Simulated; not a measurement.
Consider TiAgHg2.

Input file:

```
crystal:
  lattice:
    - [4.7546758617, 0.0, 0.0]
    - [0.0, 4.7546758617, 0.0]
    - [0.0, 0.0, 3.2829051041]
  atoms:
    - { symbol: Ti, position: [0.5, 0.5, 0.0] }
    - { symbol: Ag, position: [0.0, 0.0, 0.0] }
    - { symbol: Hg, position: [0.0, 0.5, 0.5] }
    - { symbol: Hg, position: [0.5, 0.0, 0.5] }
basis:
  ecutwfc: 420
kpoints:
  mp_grid: { grid: [10, 10, 10] }
hamiltonian:
  xc: pbesol
scf:
  occupations: { method: fermi_dirac, width: 0.15 }
output:
  forces: true
  stress: true
  eigenvalues: true
  write_density: true
  write_potential: true
  elf: true
  volumetric_format: npy
relax:
  adjacent_minimum: "off"
  f_tol: 0.001
  max_steps: 60
  cell: { stress_tol: 0.02, p_target: 8.0 }
```

Run with:

```sh
dft run input.yaml --threads 1 --pin off --max-ram 3072MiB --backend cpu --events-out ev --progress --plain --runs-dir out
```

Below, planes, directions and counts refer to the conventional cell (a = 4.67 Å, b = 4.67 Å, c = 3.19 Å, α = 90.00°, β = 90.00°, γ = 90.00°).

The fields are those of the run's last geometry, not of the input's.

Space group P4/mmm; computed pressure about 8 GPa in this cell; computed without spin polarisation.

The calculation used an electronic-structure code, DFT PBEsol, scalar-relativistic, plane waves, PAW.

**What can the converged valence pseudo-density and electron localisation function tell about the bonding?**

Ti–Hg (2.83 Å): the density is about 0.27 e/Å³ at the midpoint; the ELF is about 0.30 at the midpoint.
Ag–Hg (2.83 Å): ρ is about 0.28 e/Å³ halfway; the ELF is about 0.20 at the midpoint; no localised pair shows between them.
Hg–Hg (3.30 Å): ρ at the midpoint is about 0.17 e/Å³; the ELF is about 0.20 at the midpoint (no shared electron pair shows on this line).

**Does the calculation make it a metal, or give it a gap?**

It is gapless in this calculation (a metal or semimetal).

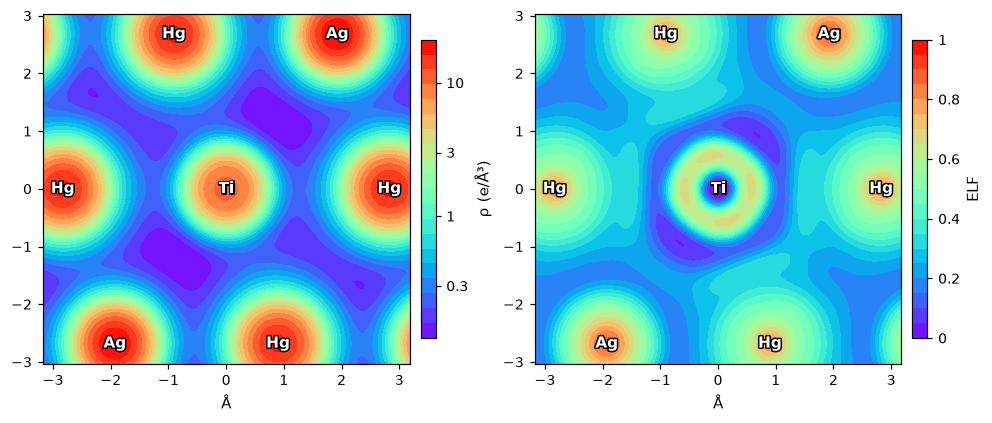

Computed valence pseudo-density and electron localisation function on the (111) plane of the conventional cell, in this order. 

Core electrons are frozen (PAW), and the valence fields are smoothed inside the atomic spheres.

Run time: a run of the PBEsol cell relaxation behind this (4 atoms in its input) took 2.8 min of wall time on one thread of Arm Neoverse V2, with a peak memory of 0.59 GiB. The host was shared, so the time is rough. The program was a development build.
